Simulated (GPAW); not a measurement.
# NaCl: what the settings do to the optical spectrum

Aim: to see which settings the spectrum of NaCl depends on, and what each costs. The cell comes from an older database entry, whose edges can differ from later determinations, mostly by under a per cent.

Calculated with GPAW 26.7.0; DFT, LDA, plane-wave PAW (GPAW data sets), scalar-relativistic, RPA, optical limit.

The database entry behind the starting cell differs from later determinations by our own check (an axis about 0.4 % short against later determinations), so it need not match the best structure at ambient conditions.

### 1. The starting structure

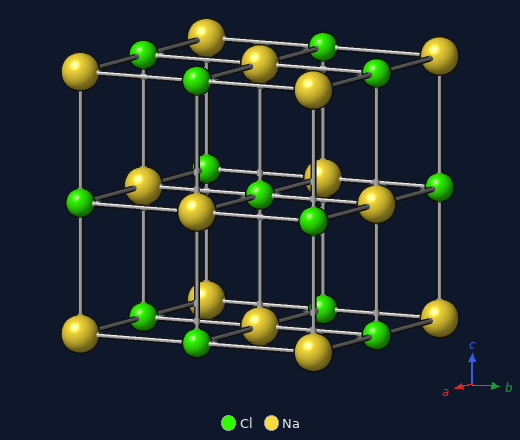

Start, viewed from a free direction; chlorine green, sodium yellow. This picture shows the conventional cell, with its axes. Some periodic images of atoms are drawn too.

### 2. Ground state

The self-consistent density comes first; it also tells whether there is a gap, which decides the occupations and the need for a Drude term.

This step: DFT, LDA, plane-wave PAW (GPAW data sets), scalar-relativistic, ground state (GPAW 26.7.0).

gs.py reads:

```python
from ase import Atoms
from ase.dft.bandgap import bandgap
from gpaw import GPAW, PW, FermiDirac

atoms = Atoms(['Cl', 'Na'],
              cell=[[0.000000000000, 2.810000000000, 2.810000000000],
                    [2.810000000000, 0.000000000000, 2.810000000000],
                    [2.810000000000, 2.810000000000, 0.000000000000]],
              scaled_positions=[[0.500000000000, 0.500000000000, 0.500000000000],
                                [0.000000000000, 0.000000000000, 0.000000000000]],
              pbc=[True, True, True])
atoms.calc = GPAW(mode=PW(500), xc='LDA', kpts={'size': (7, 7, 7), 'gamma': True},
                  occupations=FermiDirac(0.05), maxiter=150, txt='gs.txt')
print('energy (eV)', atoms.get_potential_energy())
print('Fermi level (eV)', atoms.calc.get_fermi_level())
print('valence electrons', atoms.calc.get_number_of_electrons())
print('gap (eV)', bandgap(atoms.calc, output=None)[0])
print('direct gap (eV)', bandgap(atoms.calc, direct=True, output=None)[0])
atoms.calc.write('gs.gpw')
```

Launch:

```console
$ OMP_NUM_THREADS=1 python gs.py
```

Numbers of over 12 decimals in the logs are rounded to 6 here.

Output:

```text
__  _  _
 | _ |_)|_||  |
 |__||  | ||/\| - 26.7.0

Versions:
  Python: 3.12.14
  ASE:    3.29.0
  Numpy:  2.5.5
  Scipy:  1.18.1
  Libxc:  7.0.0

Input parameters:
  mode=PW(ecut=500.0),
  kpts=MonkhorstPack(size=(7, 7, 7), gamma=True),
  maxiter=150,
  occupations=Occupations(name='fermi-dirac', width=0.05, fixmagmom=False),
  xc=XC(name='LDA')

Diagonalizing LCAO Hamiltonian
Converting LCAO to pw mode

[...]
|          1 |       -21.477 |     2.000 |
|          2 |       -21.477 |     2.000 |
[...]
|          9 |        16.120 |     0.000 |
|         10 |        16.120 |     0.000 |

Gap: 4.739 eV
Transition (v -> c):
  (s=0, k=0, n=6, [0.00, 0.00, 0.00]) -> (s=0, k=0, n=7, [0.00, 0.00, 0.00])
No difference between direct/indirect transitions

--- standard output ---
energy (eV) -7.363708
Fermi level (eV) 1.296952
valence electrons 14.0
gap (eV) 4.739127
direct gap (eV) 4.739127
[key lines of the parts left out:]
Converged in 8 steps
Free energy:      -7.363708
dipole moment: (-5.290378, -5.290378, -5.290378)  # |e|*Ang
```

Run time: 5.6 s. Hardware: 1 thread of Arm Neoverse V1, shared host; peak memory 0.13 GiB.

This step gave:

- energy: -7.364 eV
- Fermi energy: 1.297 eV
- gap on the k-mesh: 4.739 eV
- direct gap on the mesh: 4.739 eV
- electrons: 14

There is a gap, 4.74 eV on this mesh (points off the mesh can give less), so no carriers' term is needed.

### 3. Bands for the response

At the fixed density, many empty bands are solved on the mesh of the response, since the spectrum sums over them.

This step: DFT, LDA, plane-wave PAW (GPAW data sets), scalar-relativistic, bands at fixed density (GPAW 26.7.0).

nscf.py reads:

```python
from ase.dft.bandgap import bandgap
from gpaw import GPAW, FermiDirac

calc = GPAW('gs.gpw').fixed_density(kpts={'size': (16, 16, 16), 'gamma': True}, nbands=37, convergence={'bands': 31},
                                    occupations=FermiDirac(0.001), txt='nscf.txt')
print('gap (eV)', bandgap(calc, output=None)[0])
print('direct gap (eV)', bandgap(calc, direct=True, output=None)[0])
print('top band over the Fermi level (eV)', min(calc.get_eigenvalues(kpt=k)[30] for k in range(len(calc.get_ibz_k_points()))) - calc.get_fermi_level())
calc.write('full.gpw', mode='all')
```

Launch:

```console
$ OMP_NUM_THREADS=1 python nscf.py
```

Output:

```text
Diagonalizing LCAO Hamiltonian
Converting LCAO to pw mode
convergence criteria:
- Maximum integral of absolute [eigenst]ate change: 4e-08 eV^2 / valence electron
maximum number of iterations: 150

SCF iterations
|iter     |      energy | eigst |  dens |
|iter:   1||             | +3.50 |       |
|iter:   2||             | +1.90 |       |
|iter:   3||             | +0.13 |       |
[...]
|iter:   9||             | -6.15 |       |
|iter:  10||             | -6.80 |       |
|iter:  11||             | -7.44c|       |
SCF steps: 11
  __  _  _
 | _ |_)|_||  |
 |__||  | ||/\| - 26.7.0

Versions:
  Python: 3.12.14
  ASE:    3.29.0
  Numpy:  2.5.5
  Scipy:  1.18.1
  Libxc:  7.0.0

Input parameters:
  mode=PW(ecut=500.0),
  convergence={'bands': 31},
  gpts=array([21, 21, 21]),
  kpts=MonkhorstPack(size=(16, 16, 16), gamma=True),
  maxiter=150,
  nbands=37,
  occupations=Occupations(name='fermi-dirac', width=0.001, fixmagmom=False),
  parallel={},
  xc=XC(name='LDA')

--- standard output ---
gap (eV) 4.739127
direct gap (eV) 4.739127
top band over the Fermi level (eV) 30.948696
```

The job ended after 2.2 min (1 thread; peak memory 0.27 GiB).

### 4. Dielectric function, RPA

Transitions between filled and empty bands, summed over the zone, give the optical response, so mesh, band count and broadening shape it.

The induced potential is part of this response.

This step: DFT, LDA, plane-wave PAW (GPAW data sets), scalar-relativistic, RPA, optical limit (GPAW 26.7.0).

df.py reads:

```python
from gpaw.response.df import DielectricFunction

df = DielectricFunction('full.gpw', frequencies={'type': 'nonlinear', 'domega0': 0.03, 'omega2': 8},
                        ecut=50,
                        eta=0.15,
                        nbands=31,
                        txt='df.txt')
for direction in ['x']:
    df.get_dielectric_function(xc='RPA', direction=direction, filename=f'df_{direction}.csv')
```

Launch:

```console
$ OMP_NUM_THREADS=1 python df.py
```

Output:

```text
Using integrator: PointIntegrator
NonLinearFrequencyDescriptor(from 0.000 to 59.487 eV, 487 points)
Nonperiodic BCs:  [False False False]
Using integrator: PointIntegrator
NonLinearFrequencyDescriptor(from 0.000 to 59.487 eV, 487 points)
Nonperiodic BCs:  [False False False]

Calculating chi0 body with:
    Ground state adapter containing:
    Number of spins: 1
    Number of kpoints: 4096
    Number of irreducible kpoints: 145
    Number of completely occupied states: 7
    Number of partially occupied states: 7

    Linear response parametrization:
    q_c: [0.0, 0.0, 0.0]
[...]
Calculating chi0 optical extensions with:
    Ground state adapter containing:
    Number of spins: 1
    Number of kpoints: 4096
    Number of irreducible kpoints: 145
    Number of completely occupied states: 7
    Number of partially occupied states: 7

    Linear response parametrization:
    Number of frequency points: 487
    Planewave cutoff: 50.0
    Number of bands: 31
    Number of planewaves: 27
    Broadening (eta): 0.15
Integrating chi0 head and wings.

Symmetries of q_c:
    Direct symmetries (Uq -> q): 48
    Indirect symmetries (TUq -> q): 0
In total 48 allowed symmetries.

145 groups of equivalent kpoints. 96.4599609375% reduction.

Integral kind: spectral function wings
```

It took 17 s on 1 thread; peak memory 0.22 GiB.

This step gave:

```
electronic dielectric constant ε∞, mean over x, y and z (by symmetry where fewer were run) : 2.442
main peak of Im epsilon, first axis                                                        : 8.378 eV
centre of weight of the strongest loss peak in the window                                  : 17.18 eV
```

The Im ε, E ∥ x has structure finer than the step of the table below, so its rows give means over 2 eV, whole bins alone (the curve runs from 0 to 25.0 eV). Peaks (eV: height): 8.4: 3.03, 11.3: 2.42.

Values under the direct gap are tails of Lorentzian lines. Table of Im ε, E ∥ x by photon energy; means over each step:

| photon energy (eV) | Im ε, E ∥ x |
| --- | --- |
| 2 | 0.0131 |
| 4 | 0.0969 |
| 6 | 0.962 |
| 8 | 2.53 |
| 10 | 1.97 |
| 12 | 1.93 |
| 14 | 1.15 |
| 16 | 0.651 |
| 18 | 0.572 |
| 20 | 0.539 |
| 22 | 0.379 |

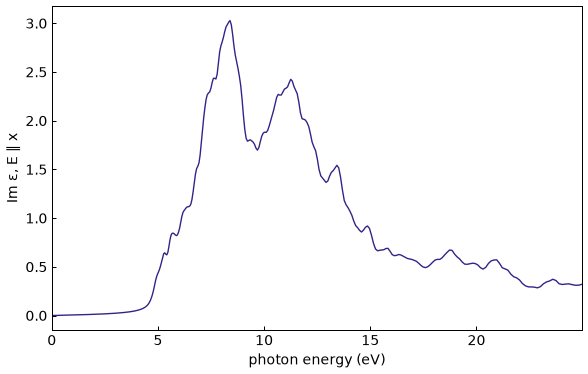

Im ε, E ∥ x against photon energy.

### 5. Coarser mesh, 8×8×8

A change of the response mesh tests the sum over the zone.

This step: DFT, LDA, plane-wave PAW (GPAW data sets), scalar-relativistic, bands at fixed density (GPAW 26.7.0).

nscf.py: that of step 3 with these lines changed.

```diff
@@ -3,3 +3,3 @@
 
-calc = GPAW('gs.gpw').fixed_density(kpts={'size': (16, 16, 16), 'gamma': True}, nbands=37, convergence={'bands': 31},
+calc = GPAW('gs.gpw').fixed_density(kpts={'size': (8, 8, 8), 'gamma': True}, nbands=37, convergence={'bands': 31},
                                     occupations=FermiDirac(0.001), txt='nscf.txt')
```

Launch:

```console
$ OMP_NUM_THREADS=1 python nscf.py
```

Output:

```text
Diagonalizing LCAO Hamiltonian
Converting LCAO to pw mode
convergence criteria:
- Maximum integral of absolute [eigenst]ate change: 4e-08 eV^2 / valence electron
maximum number of iterations: 150

SCF iterations
|iter     |      energy | eigst |  dens |
|iter:   1||             | +3.50 |       |
|iter:   2||             | +1.91 |       |
|iter:   3||             | +0.16 |       |
[...]
|iter:   9||             | -6.41 |       |
|iter:  10||             | -7.02 |       |
|iter:  11||             | -7.62c|       |
SCF steps: 11
  __  _  _
 | _ |_)|_||  |
 |__||  | ||/\| - 26.7.0

Versions:
  Python: 3.12.14
  ASE:    3.29.0
  Numpy:  2.5.5
  Scipy:  1.18.1
  Libxc:  7.0.0

Input parameters:
  mode=PW(ecut=500.0),
  convergence={'bands': 31},
  gpts=array([21, 21, 21]),
  kpts=MonkhorstPack(size=(8, 8, 8), gamma=True),
  maxiter=150,
  nbands=37,
  occupations=Occupations(name='fermi-dirac', width=0.001, fixmagmom=False),
  parallel={},
  xc=XC(name='LDA')

--- standard output ---
gap (eV) 4.739127
direct gap (eV) 4.739127
top band over the Fermi level (eV) 30.948696
```

Wall time 27 s (1 thread); peak memory 0.16 GiB.

Against step 3 (now k-mesh 8×8×8), the gap on the k-mesh stays at 4.74 eV.

### 6. Dielectric function on the coarser mesh, 8×8×8

This step: DFT, LDA, plane-wave PAW (GPAW data sets), scalar-relativistic, RPA, optical limit (GPAW 26.7.0).

df.py is that of step 4.

Launch:

```console
$ OMP_NUM_THREADS=1 python df.py
```

Output:

```text
Using integrator: PointIntegrator
NonLinearFrequencyDescriptor(from 0.000 to 59.487 eV, 487 points)
Nonperiodic BCs:  [False False False]
Using integrator: PointIntegrator
NonLinearFrequencyDescriptor(from 0.000 to 59.487 eV, 487 points)
Nonperiodic BCs:  [False False False]

Calculating chi0 body with:
    Ground state adapter containing:
    Number of spins: 1
    Number of kpoints: 512
    Number of irreducible kpoints: 29
    Number of completely occupied states: 7
    Number of partially occupied states: 7

    Linear response parametrization:
    q_c: [0.0, 0.0, 0.0]
[...]
Calculating chi0 optical extensions with:
    Ground state adapter containing:
    Number of spins: 1
    Number of kpoints: 512
    Number of irreducible kpoints: 29
    Number of completely occupied states: 7
    Number of partially occupied states: 7

    Linear response parametrization:
    Number of frequency points: 487
    Planewave cutoff: 50.0
    Number of bands: 31
    Number of planewaves: 27
    Broadening (eta): 0.15
Integrating chi0 head and wings.

Symmetries of q_c:
    Direct symmetries (Uq -> q): 48
    Indirect symmetries (TUq -> q): 0
In total 48 allowed symmetries.

29 groups of equivalent kpoints. 94.3359375% reduction.

Integral kind: spectral function wings
```

Run time: 5 s. Hardware: 1 thread; peak memory 0.21 GiB.

Read-outs, printed or worked out from the files:

* centre of weight of the strongest loss peak in the window: 16.67 eV

The sum runs over mesh points 0.24 Å⁻¹ apart with no interpolation, so peaks are partly noise of the mesh and static values carry its error.

The Im ε has structure finer than the step of the table below, so its rows give means over 2 eV, whole bins alone (the curve runs from 0 to 25.0 eV). Peaks (eV: height): base run 8.4: 3.03, 11.3: 2.42; dielectric function on the coarser mesh, 8×8×8 6.5: 1.73, 8.5: 3.21, 11.6: 2.50.

The runs together. Im ε against photon energy; means over each step:

| photon energy (eV) | base run | dielectric function on the coarser mesh, 8×8×8 |
| --- | --- | --- |
| 2 | 0.0131 | 0.0131 |
| 4 | 0.0969 | 0.0927 |
| 6 | 0.962 | 0.942 |
| 8 | 2.53 | 2.55 |
| 10 | 1.97 | 1.97 |
| 12 | 1.93 | 1.93 |
| 14 | 1.15 | 1.14 |
| 16 | 0.651 | 0.667 |
| 18 | 0.572 | 0.563 |
| 20 | 0.539 | 0.540 |
| 22 | 0.379 | 0.386 |

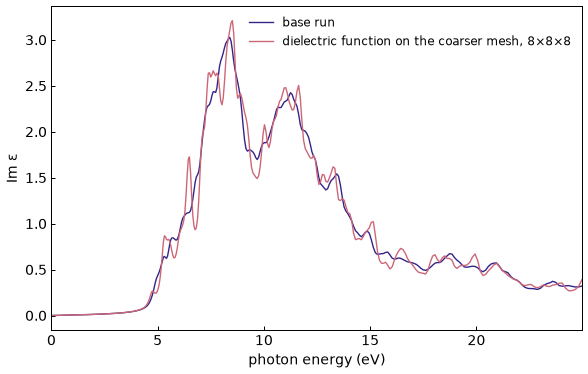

Im ε against photon energy.

ε∞ stays at 2.44 and the centre of weight of the strongest loss peak goes from 17.2 to 16.7 eV, in 22 % of the base run's time with the bands' step included (this step alone took 5 s, against 17 s).

### 7. Outcome

* electronic dielectric constant ε∞, mean over x, y and z (by symmetry where fewer were run) (RPA): 2.44
* main peak of Im epsilon, first axis: 8.38 eV
* centre of weight of the strongest loss peak in the window, first axis: 17.2 eV

**Reading.** ε∞ changes by under 1 % in “dielectric function on the coarser mesh, 8×8×8”. On the mesh the gap is 4.74 eV and the least direct gap 4.74 eV. Excitons and phonon-assisted transitions are missing; LDA gaps are as a rule too small, which pulls the onset down and ε∞ up. The sum runs over mesh points, so small or evenly spaced maxima can still be ripples of the mesh.

[Machine, clock and banner lines and Python warnings are left out of the logs.]

[Logs are printed without paths, hosts, clocks, repeated set-up lines and the standing remarks that a program may print on its own settings, such as how far it seeks lower states.]

[Hosts, paths, dates, database ids (printed as entryN), source tags and the programs' standing remarks are cut or masked in the printed files.]
